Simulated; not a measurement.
# LaOF (P4/nmm): the host for defect calculations, part 2 of 2

Aim: the runs on the perfect crystal LaOF (P4/nmm) that a defect calculation needs first.

Plane-wave PAW DFT, r2SCAN; single point of the host's primitive cell on a dense mesh (the session's first sound run).

So far: Set-up; Primitive cell on a dense mesh; Self-consistent run; Defect free supercell relaxed from its symmetric sites.

### Step 5. Defect free supercell relaxed from displaced atoms

This step: plane-wave PAW DFT, r2SCAN; relaxation of the defect-free supercell from random displacements, a test of the host's stability.

Input file pristine.rattled/input.yaml:

```yaml
crystal:
  lattice:
    - [8.1536208249, 0.0, 0.0]
    - [0.0, 8.1536208249, 0.0]
    - [0.0, 0.0, 11.6507535303]
  atoms:
    - { symbol: La, position: [0.25, 0.0, 0.3577929075] }
    - { symbol: La, position: [0.0, 0.25, 0.1422070925] }
    - { symbol: O, position: [0.0, 0.0, 0.25] }
    - { symbol: O, position: [0.25, 0.25, 0.25] }
    - { symbol: F, position: [0.25, 0.25, 0.0] }
    - { symbol: F, position: [0.0, 0.0, 0.0] }
    - { symbol: La, position: [0.25, 0.0, 0.8577929075] }
    - { symbol: La, position: [0.0, 0.25, 0.6422070925] }
    - { symbol: O, position: [0.0, 0.0, 0.75] }
    - { symbol: O, position: [0.25, 0.25, 0.75] }
    - { symbol: F, position: [0.25, 0.25, 0.5] }
    - { symbol: F, position: [0.0, 0.0, 0.5] }
    - { symbol: La, position: [0.25, 0.5, 0.3577929075] }
    - { symbol: La, position: [0.0, 0.75, 0.1422070925] }
    - { symbol: O, position: [0.0, 0.5, 0.25] }
    - { symbol: O, position: [0.25, 0.75, 0.25] }
    - { symbol: F, position: [0.25, 0.75, 0.0] }
    - { symbol: F, position: [0.0, 0.5, 0.0] }
    - { symbol: La, position: [0.25, 0.5, 0.8577929075] }
    - { symbol: La, position: [0.0, 0.75, 0.6422070925] }
    - { symbol: O, position: [0.0, 0.5, 0.75] }
    - { symbol: O, position: [0.25, 0.75, 0.75] }
    - { symbol: F, position: [0.25, 0.75, 0.5] }
    - { symbol: F, position: [0.0, 0.5, 0.5] }
    - { symbol: La, position: [0.75, 0.0, 0.3577929075] }
    - { symbol: La, position: [0.5, 0.25, 0.1422070925] }
    - { symbol: O, position: [0.5, 0.0, 0.25] }
    - { symbol: O, position: [0.75, 0.25, 0.25] }
    - { symbol: F, position: [0.75, 0.25, 0.0] }
    - { symbol: F, position: [0.5, 0.0, 0.0] }
    - { symbol: La, position: [0.75, 0.0, 0.8577929075] }
    - { symbol: La, position: [0.5, 0.25, 0.6422070925] }
    - { symbol: O, position: [0.5, 0.0, 0.75] }
    - { symbol: O, position: [0.75, 0.25, 0.75] }
    - { symbol: F, position: [0.75, 0.25, 0.5] }
    - { symbol: F, position: [0.5, 0.0, 0.5] }
    - { symbol: La, position: [0.75, 0.5, 0.3577929075] }
    - { symbol: La, position: [0.5, 0.75, 0.1422070925] }
    - { symbol: O, position: [0.5, 0.5, 0.25] }
    - { symbol: O, position: [0.75, 0.75, 0.25] }
    - { symbol: F, position: [0.75, 0.75, 0.0] }
    - { symbol: F, position: [0.5, 0.5, 0.0] }
    - { symbol: La, position: [0.75, 0.5, 0.8577929075] }
    - { symbol: La, position: [0.5, 0.75, 0.6422070925] }
    - { symbol: O, position: [0.5, 0.5, 0.75] }
    - { symbol: O, position: [0.75, 0.75, 0.75] }
    - { symbol: F, position: [0.75, 0.75, 0.5] }
    - { symbol: F, position: [0.5, 0.5, 0.5] }
basis:
  ecutwfc: 500
  xc_grid: 2
hamiltonian:
  xc: r2scan
kpoints:
  mp_grid: { grid: [1, 1, 1] }
scf:
  occupations: { method: fermi_dirac, width: 0.01 }
  max_iter: 80
output:
  forces: true
relax:
  f_tol: 0.01
  max_steps: 120
  random_displacement: { amplitude: 0.08, seed: 57 }
checkpoint:
  write: "../pristine.rattled.run"
  compress: false
  write_wavefunctions: false
  write_every: 100000
```

On the command line:

```sh
> dft run input.yaml --threads 4 --pin off --max-ram 7536MiB --backend cpu --events-out ev --progress --plain --runs-dir out
```

Numbers of over 12 decimals in the logs are rounded to 6 here.

The program printed:

```text
[...]
Crystal: 48 atoms, lattice volume = 774.560 Å³
Basis set: ecut = 500 eV, 19643 PW (Γ), exchange–correlation on 120×120×180 points (8 copies of the dense FFT grid, shifted against one another)
Bands: 240, of which v1, the nominal top of the filled ones, is band 192 counted from 1 (191 counted from 0)
Symmetry: 1 space group operations
k-points: 1
[...]
SCF iter   1: F=—  HF=-122396.374662 eV  |F-HF|=—  |Δ(HF+E_count)|=         —  Δρ=1.38e-2  dr2=1.85e0  dr2_τ=1.76e0  ethr=1.77e-3  ⟨swp⟩=9.0  Hψ=1025  notcnv=0  defer=27
[...]
SCF iter   8: F=-122397.388332 eV  HF=-122397.388333 eV  |F-HF|=1.04e-6  |Δ(HF+E_count)|=   5.28e-7  Δρ=1.37e-5  dr2=1.46e-6  dr2_τ=8.90e-8  ethr=6.51e-10  ⟨swp⟩=3.0  Hψ=798  notcnv=0
SCF 1 converged in 8 iterations: F = -122397.388332 eV  dr2 = 1.46e-6
[...]
relax step   1: F+E_penalty+E_count = -122397.38833212 eV  Δ(F+E_penalty+E_count) = +0.000e0 eV  max|allowed force component| = 1.590e0 eV/Å  Δτ_max = 0.0000 Å  (8 SCF iters, dr2 threshold 2.50e-6 eV, accepted)
[...]
relax step   2: F+E_penalty+E_count = -122396.70472617 eV  Δ(F+E_penalty+E_count) = +6.836e-1 eV  max|allowed force component| = 2.782e0 eV/Å  Δτ_max = 0.1983 Å  (7 SCF iters, dr2 threshold 1.00e-4 eV, rejected (line search))
relax step   3: F+E_penalty+E_count = -122398.54403424 eV  Δ(F+E_penalty+E_count) = -1.156e0 eV  max|allowed force component| = 4.052e-2 eV/Å  Δτ_max = 0.0929 Å  (10 SCF iters, accepted)
relax step   4: F+E_penalty+E_count = -122398.54618652 eV  Δ(F+E_penalty+E_count) = -2.152e-3 eV  max|allowed force component| = 2.032e-3 eV/Å  Δτ_max = 0.0119 Å  (7 SCF iters, dr2 threshold 1.03e-7 eV, accepted)
[...]
SCF iter   2: F=-122398.546187 eV  HF=-122398.546187 eV  |F-HF|=3.38e-9  |Δ(HF+E_count)|=   2.31e-9  Δρ=8.42e-7  dr2=4.77e-9  dr2_τ=5.46e-10  ethr=5.40e-12  ⟨swp⟩=3.0  Hψ=594  notcnv=0
SCF 5 converged in 2 iterations: F = -122398.546187 eV  dr2 = 4.77e-9
relax step   5: F+E_penalty+E_count = -122398.54618652 eV  Δ(F+E_penalty+E_count) = -7.116e-9 eV  max|allowed force component| = 2.021e-3 eV/Å  Δτ_max = 0.0000 Å  (2 SCF iters, accepted)
[...]
SCF iter   2: F=-122398.546187 eV  HF=-122398.546187 eV  |F-HF|=1.60e-9  |Δ(HF+E_count)|=   2.24e-9  Δρ=5.22e-7  dr2=2.15e-9  dr2_τ=1.07e-10  ethr=1.24e-12  ⟨swp⟩=2.0  Hψ=436  notcnv=0
SCF 6 converged in 2 iterations: F = -122398.546187 eV  dr2 = 2.15e-9
SCF converged after 2 iterations
Free energy (F): -122398.546187 eV
[...]
Internal energy: -122398.546187 eV  (E = F + TS)
E sigma→0 (E₀):  -122398.546187 eV
Fermi energy:    10.232615 eV
[...]
--- Forces (eV/Å), atoms counted from 1 ---
  atom   1  La     0.00070129     0.00003166    -0.00075597
  atom   2  La     0.00001142     0.00028800     0.00073825
  atom   3  O      0.00007997    -0.00052971     0.00026076
  atom   4  O      0.00017836    -0.00002966    -0.00026345
  atom   5  F      0.00000379    -0.00007479     0.00076321
  atom   6  F     -0.00060374     0.00092745     0.00117602
  atom   7  La    -0.00008896    -0.00035578    -0.00146413
  atom   8  La    -0.00006363     0.00056924     0.00129294
  atom   9  O      0.00043519    -0.00053875     0.00093671
  atom  10  O      0.00010242    -0.00002222    -0.00001397
  atom  11  F     -0.00056972     0.00037984     0.00091848
  atom  12  F      0.00026009     0.00021592     0.00099450
  atom  13  La    -0.00005248     0.00059686    -0.00068360
  atom  14  La    -0.00033193    -0.00014092     0.00146401
  atom  15  O      0.00004301     0.00079175     0.00040384
  atom  16  O      0.00098842    -0.00002342     0.00055022
  atom  17  F     -0.00038351    -0.00083143     0.00081193
  atom  18  F     -0.00045868    -0.00064265     0.00120362
  atom  19  La    -0.00026400    -0.00005792    -0.00123497
  atom  20  La    -0.00009189     0.00004498     0.00103343
  atom  21  O      0.00045695     0.00030530     0.00041063
  atom  22  O      0.00045295     0.00002349    -0.00024859
  atom  23  F     -0.00018340     0.00009085     0.00103999
  atom  24  F     -0.00053426     0.00017510     0.00119006
  atom  25  La    -0.00009000    -0.00025908    -0.00099569
  atom  26  La    -0.00002675     0.00007531     0.00174944
  atom  27  O      0.00011823     0.00070804     0.00111438
  atom  28  O      0.00097273     0.00017515     0.00013036
  atom  29  F     -0.00070586    -0.00002504     0.00141604
  atom  30  F     -0.00081949    -0.00082150     0.00189525
  atom  31  La     0.00016610    -0.00033801    -0.00106911
  atom  32  La     0.00004231    -0.00012849     0.00149493
  atom  33  O     -0.00035400     0.00036475     0.00065296
  atom  34  O      0.00039617    -0.00032803     0.00059278
  atom  35  F     -0.00022387     0.00024402     0.00117719
  atom  36  F      0.00033505     0.00026891     0.00134779
  atom  37  La     0.00039919     0.00010113    -0.00098609
  atom  38  La    -0.00011597    -0.00008264     0.00157432
  atom  39  O      0.00053920    -0.00045723     0.00040200
  atom  40  O     -0.00037163     0.00015452    -0.00058682
  atom  41  F      0.00107262    -0.00037425     0.00077951
  atom  42  F      0.00015330     0.00062698     0.00145120
  atom  43  La     0.00035676     0.00021192    -0.00049149
  atom  44  La    -0.00002154    -0.00012293     0.00164241
  atom  45  O      0.00023951    -0.00043089     0.00084553
  atom  46  O     -0.00031375     0.00033725     0.00002010
  atom  47  F     -0.00004137    -0.00009257     0.00052393
  atom  48  F     -0.00023579    -0.00018720     0.00133305
  max |Σ_I F_I| component: 2.65e-2 eV/Å
--- Relaxed structure (5 steps of the walk, 4 accepted, 0 SCFs on fresh bases) ---
  F+E_penalty+E_count = -122398.54618652 eV   max|allowed force component| = 2.021e-3 eV/Å
  atoms:
    - { symbol: La, position: [0.250659, 0.000248, 0.358832] }
    - { symbol: La, position: [0.000669, 0.250256, 0.142938] }
    - { symbol: O, position: [0.000661, 0.000293, 0.250877] }
    - { symbol: O, position: [0.250693, 0.250253, 0.250902] }
    - { symbol: F, position: [0.250619, 0.250266, 0.000904] }
    - { symbol: F, position: [0.000696, 0.000179, 0.000874] }
    - { symbol: La, position: [0.250690, 0.000282, 0.858840] }
    - { symbol: La, position: [0.000687, 0.250262, 0.642931] }
    - { symbol: O, position: [0.000684, 0.000296, 0.750868] }
    - { symbol: O, position: [0.250699, 0.250279, 0.750903] }
    - { symbol: F, position: [0.250688, 0.250234, 0.500896] }
    - { symbol: F, position: [0.000662, 0.000235, 0.500875] }
    - { symbol: La, position: [0.250670, 0.500247, 0.358832] }
    - { symbol: La, position: [0.000670, 0.750258, 0.142933] }
    - { symbol: O, position: [0.000665, 0.500215, 0.250875] }
    - { symbol: O, position: [0.250624, 0.750254, 0.250890] }
    - { symbol: F, position: [0.250758, 0.750315, 0.000902] }
    - { symbol: F, position: [0.000701, 0.500355, 0.000875] }
    - { symbol: La, position: [0.250685, 0.500278, 0.858839] }
    - { symbol: La, position: [0.000685, 0.750265, 0.642939] }
    - { symbol: O, position: [0.000680, 0.500253, 0.750876] }
    - { symbol: O, position: [0.250667, 0.750278, 0.750910] }
    - { symbol: F, position: [0.250693, 0.750249, 0.500896] }
    - { symbol: F, position: [0.000695, 0.500260, 0.500874] }
    - { symbol: La, position: [0.750661, 0.000258, 0.358838] }
    - { symbol: La, position: [0.500669, 0.250259, 0.142925] }
    - { symbol: O, position: [0.500663, 0.000220, 0.250853] }
    - { symbol: O, position: [0.750624, 0.250254, 0.250894] }
    - { symbol: F, position: [0.750768, 0.250280, 0.000882] }
    - { symbol: F, position: [0.500719, 0.000365, 0.000850] }
    - { symbol: La, position: [0.750684, 0.000280, 0.858832] }
    - { symbol: La, position: [0.500679, 0.250273, 0.642925] }
    - { symbol: O, position: [0.500694, 0.000259, 0.750861] }
    - { symbol: O, position: [0.750665, 0.250282, 0.750882] }
    - { symbol: F, position: [0.750693, 0.250244, 0.500887] }
    - { symbol: F, position: [0.500657, 0.000258, 0.500860] }
    - { symbol: La, position: [0.750663, 0.500255, 0.358838] }
    - { symbol: La, position: [0.500673, 0.750263, 0.142928] }
    - { symbol: O, position: [0.500662, 0.500291, 0.250865] }
    - { symbol: O, position: [0.750701, 0.750253, 0.250913] }
    - { symbol: F, position: [0.750577, 0.750278, 0.000903] }
    - { symbol: F, position: [0.500664, 0.500189, 0.000861] }
    - { symbol: La, position: [0.750677, 0.500270, 0.858827] }
    - { symbol: La, position: [0.500682, 0.750275, 0.642929] }
    - { symbol: O, position: [0.500679, 0.500293, 0.750859] }
    - { symbol: O, position: [0.750704, 0.750270, 0.750903] }
    - { symbol: F, position: [0.750667, 0.750256, 0.500911] }
    - { symbol: F, position: [0.500682, 0.500254, 0.500863] }
```

Run time: 54 s. Hardware: 4 threads of AMD EPYC 7R43, shared host; peak memory 1.3 GiB.

Relaxation path:

```
step  energy less that of the first step (eV)  largest force component (eV/Å)
   1                                   0.0000                          1.5903
   2                                   0.6836                          2.7821
   3                                  -1.1557                          0.0405
   4                                  -1.1579                          0.0020
   5                                  -1.1579                          0.0020
```

Relaxation step 2 was tried and not accepted.

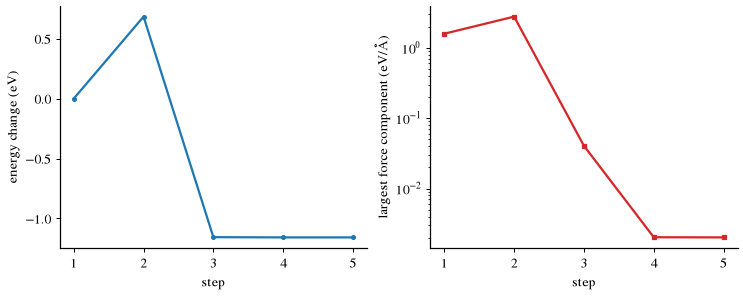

Energy and largest force along the relaxation.

The relaxation ends 24 meV an atom lower than the displaced start, with a largest force component of 0.0020 eV/Å.

### Step 6. Summary of results

```yaml
supercell_relaxed_in_its_symmetry_less_the_displaced_and_relaxed_one: 0.000 eV
energy_an_atom_at_the_zone_centre_alone_less_that_on_the_dense_mesh: 0.027 eV
```

**Reading.** Step 5: The energy fell by 1.158 eV from the randomly displaced start; the atoms end within 0.005 Å of the sites as typed, once the mean shift is taken out. The displaced cell ends within 0.01 eV of the symmetric one relaxed in its symmetry, so no lower structure shows in this supercell. All at zero temperature.

[Logs are printed without paths, hosts, clocks, repeated set-up lines and the standing remarks that a program may print on its own settings, such as how far it seeks lower states.]

[Hosts, paths, dates, database ids (printed as entryN), source tags and the programs' standing remarks are cut or masked in the printed files.]

[Runs of the host that timed out are not shown.]

[For some hosts the program warned that the k-mesh of the response run may be too coarse for force constants and the static dielectric constant; such warnings are not always shown.]
